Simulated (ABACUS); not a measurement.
Run report: SiC, band-structure run

The run: band-structure run of SiC (2 atoms in the cell). Method and program: Kohn-Sham DFT of a periodic cell, RPBE, PseudoDojo NC SR 0.4.1 PBE standard, no spin polarisation (ABACUS 3.10.1).

The structure derives from an entry of the Crystallography Open Database. It belongs to a series of runs on one base structure; here: bands on the converged density.

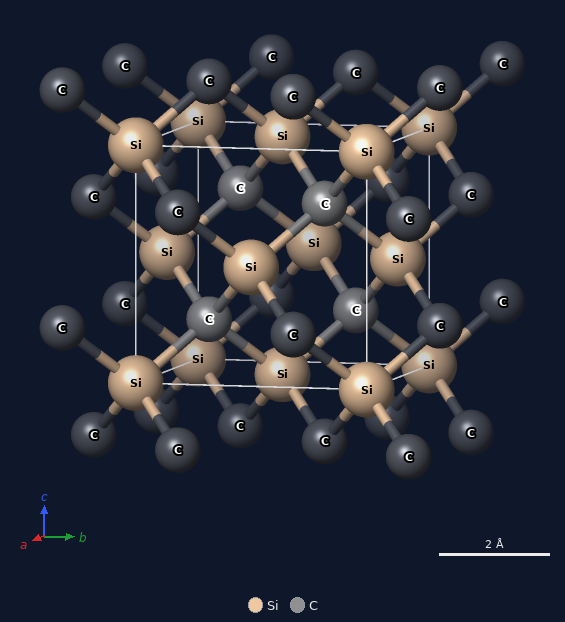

Fig. 1: The structure (ball-and-stick view of the cell 4 times as large as that of the calculation, set on its symmetry axes, seen slightly off an axis; neighbours outside the cell are drawn fainter).

### Input file
```
INPUT_PARAMETERS
suffix              SiC
calculation         nscf
basis_type          pw
pseudo_dir          ./
symmetry            -1
dft_functional      GGA_X_RPBE+GGA_C_PBE
ecutwfc             82.0
pseudo_rcut         10
nspin               1
nbands              14
ks_solver           dav
smearing_method     fd
smearing_sigma      0.00367493
scf_thr             1e-08
scf_nmax            100
mixing_type         broyden
mixing_beta         0.7
init_chg            file
pw_diag_thr         1e-07
out_band            1
kpar                4
```

### File STRU
```
ATOMIC_SPECIES
Si 28.0850 Si.upf
C 12.0110 C.upf

LATTICE_CONSTANT
1.8897261246

LATTICE_VECTORS
-2.1790000000 0.0000000000 2.1790000000
0.0000000000 2.1790000000 2.1790000000
-2.1790000000 2.1790000000 0.0000000000

ATOMIC_POSITIONS
Direct

Si
0.0
1
0.0000000000 0.0000000000 0.0000000000 1 1 1

C
0.0
1
0.2500000000 0.2500000000 0.2500000000 1 1 1
```

### File KPT
```
K_POINTS
12
Line
0.00000000 0.00000000 0.00000000 10 // G
0.50000000 0.00000000 0.50000000 10 // X
0.50000000 0.25000000 0.75000000 10 // W
0.37500000 0.37500000 0.75000000 10 // K
0.00000000 0.00000000 0.00000000 10 // G
0.50000000 0.50000000 0.50000000 10 // L
0.62500000 0.25000000 0.62500000 10 // U
0.50000000 0.25000000 0.75000000 10 // W
0.50000000 0.50000000 0.50000000 10 // L
0.37500000 0.37500000 0.75000000 1 // K
0.62500000 0.25000000 0.62500000 10 // U
0.50000000 0.00000000 0.50000000 1 // X
```

Hardware: 4 threads of AMD EPYC (Zen 3), 16 GiB of memory available, shared host.

Command:
```bash
OMP_NUM_THREADS=1 mpirun -np 4 abacus > log
```

### What the program printed
```
ABACUS v3.10.1

               Atomic-orbital Based Ab-initio Computation at UStc

 ------------------------------------------------------------------------------------

 READING GENERAL INFORMATION
                           global_out_dir = OUT.SiC/
                           global_in_card = INPUT
                               pseudo_dir = ./
                              orbital_dir =
                                    DSIZE = 4
                                    GSIZE = 1

 READING UNITCELL INFORMATION
                                    ntype = 2
                  lattice constant (Bohr) = 1.88973
              lattice constant (Angstrom) = 1

 READING ATOM TYPE 1
                               atom label = Si
                      L=0, number of zeta = 1
                      L=1, number of zeta = 1
                      L=2, number of zeta = 1
             number of atom for this type = 1

 READING ATOM TYPE 2
                               atom label = C
                      L=0, number of zeta = 1
                      L=1, number of zeta = 1
                      L=2, number of zeta = 1
             number of atom for this type = 1

                        TOTAL ATOM NUMBER = 2
DIRECT COORDINATES
    atom                   x                   y                   z     mag                  vx                  vy                  vz
taud_Si1            0.0000000000        0.0000000000        0.0000000000  0.0000        0.0000000000        0.0000000000        0.0000000000
taud_C1            0.2500000000        0.2500000000        0.2500000000  0.0000        0.0000000000        0.0000000000        0.0000000000

                          Volume (Bohr^3) = 139.636
                             Volume (A^3) = 20.6919

 Lattice vectors: (Cartesian coordinate: in unit of a_0)
               -2.179                  +0              +2.179
                   +0              +2.179              +2.179
               -2.179              +2.179                  +0
 Reciprocal vectors: (Cartesian coordinate: in unit of 2 pi/a_0)
            -0.229463           -0.229463           +0.229463
            +0.229463           +0.229463           +0.229463
            -0.229463           +0.229463           -0.229463
 The esolver type has been set to : ksdft_pw

                PAO radial cut off (Bohr) = 10

 Read in pseudopotential file is Si.upf
                     pseudopotential type = NC
          exchange-correlation functional = PBE
                 nonlocal core correction = 1
                        valence electrons = 4
                                     lmax = 2
                           number of zeta = 2
                     number of projectors = 6
                           L of projector = 0
                           L of projector = 0
                           L of projector = 1
                           L of projector = 1
                           L of projector = 2
                           L of projector = 2
 XC functional updated to : GGA_X_RPBE+GGA_C_PBE
          exchange-correlation functional = GGA_X_RPBE+GGA_C_PBE
                PAO radial cut off (Bohr) = 10

 Read in pseudopotential file is C.upf
                     pseudopotential type = NC
          exchange-correlation functional = PBE
                 nonlocal core correction = 1
                        valence electrons = 4
                                     lmax = 1
                           number of zeta = 2
                     number of projectors = 4
                           L of projector = 0
                           L of projector = 0
                           L of projector = 1
                           L of projector = 1
 XC functional updated to : GGA_X_RPBE+GGA_C_PBE
          exchange-correlation functional = GGA_X_RPBE+GGA_C_PBE
     initial pseudo atomic orbital number = 8

 SETUP THE ELECTRONS NUMBER
            electron number of element Si = 4
      total electron number of element Si = 4
             electron number of element C = 4
       total electron number of element C = 4
            AUTOSET number of electrons:  = 8
                           occupied bands = 4
                                   NBANDS = 14
                                   NLOCAL = 18

 SETUP THE PLANE WAVE BASIS
 energy cutoff for charge/potential (unit:Ry) = 328
            fft grid for charge/potential = [ 36, 36, 36 ]
                        fft grid division = [ 1, 1, 1 ]
        big fft grid for charge/potential = [ 36, 36, 36 ]
                                     nbxx = 46656
                                     nrxx = 46656

 SETUP PLANE WAVES FOR CHARGE/POTENTIAL
                    number of plane waves = 14067
                         number of sticks = 769

 PARALLEL PW FOR CHARGE/POTENTIAL
     PROC   COLUMNS(POT)             PW
        1            769          14067
 --------------- sum -------------------
        1            769          14067
                            number of |g| = 190
                                  max |g| = 29.6438
                                  min |g| = 0

----------- Double Check Mixing Parameters Begin ------------
mixing_type: broyden
mixing_beta: 0.7
mixing_gg0: 1
mixing_gg0_min: 0.1
mixing_ndim: 8
----------- Double Check Mixing Parameters End ------------

 SETUP K-POINTS
                                    nspin = 1
                                   nkstot = 102
K-POINTS DIRECT COORDINATES
 KPOINTS    DIRECT_X    DIRECT_Y    DIRECT_Z  WEIGHT
       1  0.00000000  0.00000000  0.00000000  1.0000
       2  0.05000000  0.00000000  0.05000000  1.0000
       3  0.10000000  0.00000000  0.10000000  1.0000
       4  0.15000000  0.00000000  0.15000000  1.0000
       5  0.20000000  0.00000000  0.20000000  1.0000
       6  0.25000000  0.00000000  0.25000000  1.0000
       7  0.30000000  0.00000000  0.30000000  1.0000
       8  0.35000000  0.00000000  0.35000000  1.0000
       9  0.40000000  0.00000000  0.40000000  1.0000
      10  0.45000000  0.00000000  0.45000000  1.0000
      11  0.50000000  0.00000000  0.50000000  1.0000
      12  0.50000000  0.02500000  0.52500000  1.0000
      13  0.50000000  0.05000000  0.55000000  1.0000
      14  0.50000000  0.07500000  0.57500000  1.0000
      15  0.50000000  0.10000000  0.60000000  1.0000
      16  0.50000000  0.12500000  0.62500000  1.0000
      17  0.50000000  0.15000000  0.65000000  1.0000
      18  0.50000000  0.17500000  0.67500000  1.0000
      19  0.50000000  0.20000000  0.70000000  1.0000
      20  0.50000000  0.22500000  0.72500000  1.0000
      21  0.50000000  0.25000000  0.75000000  1.0000
      22  0.48750000  0.26250000  0.75000000  1.0000
      23  0.47500000  0.27500000  0.75000000  1.0000
      24  0.46250000  0.28750000  0.75000000  1.0000
      25  0.45000000  0.30000000  0.75000000  1.0000
      26  0.43750000  0.31250000  0.75000000  1.0000
      27  0.42500000  0.32500000  0.75000000  1.0000
      28  0.41250000  0.33750000  0.75000000  1.0000
      29  0.40000000  0.35000000  0.75000000  1.0000
      30  0.38750000  0.36250000  0.75000000  1.0000
[... 72 further k points ...]

           k-point number in this process = 26
       minimum distributed K point number = 25

[... K-POINTS CARTESIAN COORDINATES: 26 rows ...]

[... K-POINTS DIRECT COORDINATES: 26 rows ...]

 SETUP PLANE WAVES FOR WAVE FUNCTIONS
     energy cutoff for wavefunc (unit:Ry) = 82
              fft grid for wave functions = [ 36, 36, 36 ]
                    number of plane waves = 2277
                         number of sticks = 235

 PARALLEL PW FOR WAVE FUNCTIONS
     PROC   COLUMNS(POT)             PW
        1            235           2277
 --------------- sum -------------------
        1            235           2277

 SETUP NONLOCAL PSEUDOPOTENTIALS IN PLANE WAVE BASIS
 Si non-local projectors:
 projector 1 L=0
 projector 2 L=0
 projector 3 L=1
 projector 4 L=1
 projector 5 L=2
 projector 6 L=2
 C non-local projectors:
 projector 1 L=0
 projector 2 L=0
 projector 3 L=1
 projector 4 L=1
      TOTAL NUMBER OF NONLOCAL PROJECTORS = 26

 Init Non-Local PseudoPotential table :
 Init Non-Local-Pseudopotential done.

                                     npwx = 1807

 Make real space PAO into reciprocal space.
       max mesh points in Pseudopotential = 1001
     dq(describe PAO in reciprocal space) = 0.01
                                    max q = 1091

 number of pseudo atomic orbitals for Si is 2
WARNING: norm of atomic wavefunction # 2 of atomic type Si is 0.999847, renormalized

 number of pseudo atomic orbitals for C is 2
WARNING: norm of atomic wavefunction # 2 of atomic type C is 0.999989, renormalized

 -------------------------------------------
 NONSELF-CONSISTENT
 -------------------------------------------
                                 init_chg = file
 try to read charge from file
 Read in the charge density: OUT.SiC//SiC-CHARGE-DENSITY.restart

 PW ALGORITHM --------------- ION=   1  ELEC=   1--------------------------------
 k(1/102) Iter steps (avg)=10 threshold=1e-07
 k(2/102) Iter steps (avg)=11 threshold=1e-07
 k(3/102) Iter steps (avg)=11 threshold=1e-07
 k(4/102) Iter steps (avg)=10 threshold=1e-07
 k(5/102) Iter steps (avg)=10 threshold=1e-07
 k(6/102) Iter steps (avg)=12 threshold=1e-07
 k(7/102) Iter steps (avg)=13 threshold=1e-07
 k(8/102) Iter steps (avg)=15 threshold=1e-07
 k(9/102) Iter steps (avg)=28 threshold=1e-07
 k(10/102) Iter steps (avg)=16 threshold=1e-07
 k(11/102) Iter steps (avg)=16 threshold=1e-07
 k(12/102) Iter steps (avg)=14 threshold=1e-07
 k(13/102) Iter steps (avg)=16 threshold=1e-07
 k(14/102) Iter steps (avg)=15 threshold=1e-07
 k(15/102) Iter steps (avg)=30 threshold=1e-07
 k(16/102) Iter steps (avg)=21 threshold=1e-07
 k(17/102) Iter steps (avg)=19 threshold=1e-07
 k(18/102) Iter steps (avg)=16 threshold=1e-07
 k(19/102) Iter steps (avg)=28 threshold=1e-07
 k(20/102) Iter steps (avg)=32 threshold=1e-07
 k(21/102) Iter steps (avg)=36 threshold=1e-07
 k(22/102) Iter steps (avg)=36 threshold=1e-07
 k(23/102) Iter steps (avg)=31 threshold=1e-07
 k(24/102) Iter steps (avg)=20 threshold=1e-07
 k(25/102) Iter steps (avg)=18 threshold=1e-07
 k(26/102) Iter steps (avg)=15 threshold=1e-07
[... levels at 26 k points of this process ...]

 Density error is 0.00000000000
                          Error Threshold = 1.00000000000e-07
----------------------------------------------------------
     Energy           Rydberg                 eV
----------------------------------------------------------
 E_KohnSham     -20.5807298287       -280.0151946694
 E_KS(sigma->0) -20.5807298248       -280.0151946165
 E_Harris       -20.5807298287       -280.0151946694
 E_band         2.0979143555         28.5435891512
 E_one_elec     5.5742194512         75.8411464387
 E_Hartree      2.3470105447         31.9327166734
 E_xc           -7.5707380473        -103.0051755086
 E_Ewald        -20.9312217695       -284.7838821670
 E_entropy(-TS) -0.0000000078        -0.0000001058
 E_descf        0.0000000000         0.0000000000
 E_exx          0.0000000000         0.0000000000
 E_Fermi        0.7531806083         10.2475478959
----------------------------------------------------------

 charge density convergence is achieved
 final etot is -280.01519467 eV
 EFERMI = 10.247547896 eV

 STATE ENERGY(eV) AND OCCUPATIONS    NSPIN == 1
 1/26 kpoint (Cartesian) = 0.0000 0.0000 0.0000 (1807 pws)
       1       -5.87908      0.0196078
       2        9.51038      0.0196078
       3        9.51038      0.0196078
       4        9.51038      0.0196078
       5        15.7775    1.81855e-50
       6        16.8332    1.23127e-59
       7        16.8332    1.23127e-59
       8        16.8332    1.23127e-59
       9        24.0473        0.00000
      10        24.0473        0.00000
      11        26.1024        0.00000
      12        26.8618        0.00000
      13        26.8618        0.00000
      14        26.8618        0.00000

 2/26 kpoint (Cartesian) = -0.022946 0.0000 0.0000 (1787 pws)
       1       -5.81393      0.0196078
       2        9.30388      0.0196078
       3        9.38164      0.0196078
       4        9.38164      0.0196078
       5        15.9581    4.90803e-52
       6        16.6645    3.59260e-58
       7        17.0208    2.88922e-61
       8        17.0208    2.88922e-61
       9        23.1821        0.00000
      10        24.1206        0.00000
      11        26.3250        0.00000
      12        26.9923        0.00000
      13        26.9923        0.00000
      14        27.6175        0.00000

 3/26 kpoint (Cartesian) = -0.045893 0.0000 0.0000 (1780 pws)
       1       -5.61910      0.0196078
       2        8.75688      0.0196078
       3        9.03846      0.0196078
       4        9.03846      0.0196078
       5        16.0272    1.23230e-52
       6        16.5588    2.97852e-57
       7        17.5373    9.42183e-66
       8        17.5373    9.42183e-66
       9        21.7210        0.00000
      10        24.3400        0.00000
      11        27.0825        0.00000
      12        27.3835        0.00000
      13        27.3835        0.00000
      14        28.6874        0.00000

 4/26 kpoint (Cartesian) = -0.068839 0.0000 0.0000 (1756 pws)
       1       -5.29656      0.0196078
       2        7.99966      0.0196078
       3        8.57217      0.0196078
       4        8.57217      0.0196078
       5        15.3581    7.99600e-47
       6        16.8800    4.82906e-60
       7        18.2830    3.14285e-72
       8        18.2830    3.14285e-72
       9        20.6043        0.00000
      10        24.7039        0.00000
      11        28.0323        0.00000
      12        28.0323        0.00000
      13        28.2238        0.00000
      14        29.5735        0.00000

 5/26 kpoint (Cartesian) = -0.091785 0.0000 0.0000 (1748 pws)
       1       -4.84989      0.0196078
       2        7.12194      0.0196078
       3        8.06667      0.0196078
       4        8.06667      0.0196078
       5        14.5162    1.64242e-39
       6        16.6303    7.11666e-58
       7        19.1620    7.28782e-80
       8        19.1620    7.28782e-80
       9        20.4342        0.00000
      10        25.2090        0.00000
      11        28.9257        0.00000
      12        28.9257        0.00000
      13        29.5990        0.00000
      14        30.3708        0.00000

 6/26 kpoint (Cartesian) = -0.11473 0.0000 0.0000 (1748 pws)
       1       -4.28504      0.0196078
       2        6.16641      0.0196078
       3        7.58031      0.0196078
       4        7.58031      0.0196078
       5        13.6093    1.23713e-31
       6        15.9106    1.26890e-51
       7        20.1025    4.93303e-88
       8        20.1025    4.93303e-88
       9        21.0680        0.00000
      10        25.8495        0.00000
      11        30.0248        0.00000
      12        30.0248        0.00000
      13        30.8450        0.00000
      14        31.4200        0.00000

[... levels at 20 further k points ...]

 --------------------------------------------
 !FINAL_ETOT_IS -280.0151946693769 eV
 --------------------------------------------

 Output bands in file: OUT.SiC/BANDS_1.dat
```

### Standard output
```
ABACUS v3.10.1

               Atomic-orbital Based Ab-initio Computation at UStc

 dft_functional readin is: GGA_X_RPBE+GGA_C_PBE
 dft_functional in pseudopot file is: PBE
 Please make sure this is what you need
 dft_functional readin is: GGA_X_RPBE+GGA_C_PBE
 dft_functional in pseudopot file is: PBE
 Please make sure this is what you need
 UNIFORM GRID DIM        : 36 * 36 * 36
 UNIFORM GRID DIM(BIG)   : 36 * 36 * 36
func,idGGA_X_RPBE 117
func,idGGA_C_PBE 130
 ---------------------------------------------------------
 ---------------------------------------------------------
 SPIN    KPOINTS         PROCESSORS  THREADS
 1       102             4           4
 ---------------------------------------------------------
 Use plane wave basis
 ---------------------------------------------------------
 ELEMENT NATOM       XC
 Si      1
 C       1
 ---------------------------------------------------------
 Initial plane wave basis and FFT box
 ---------------------------------------------------------
 -------------------------------------------
 NONSELF-CONSISTENT :
 -------------------------------------------
 START CHARGE      : file
 ITER       ETOT/eV          EDIFF/eV         DRHO     TIME/s
 DA1     -2.80015195e+02   0.00000000e+00   0.0000e+00   3.71
```

### Key numbers

| quantity | value |
| --- | --- |
| outcome | converged |
| space group (tolerance 0.01 Å) | F-43m (216) |
| electrons treated | 8 |
| Fermi energy of the self-consistent step | 10.224 eV |
| gap on the band path | 1.42 eV |
| wall time | 5.4 s (CPU time 17 s) |
| peak memory | 0.36 GiB |
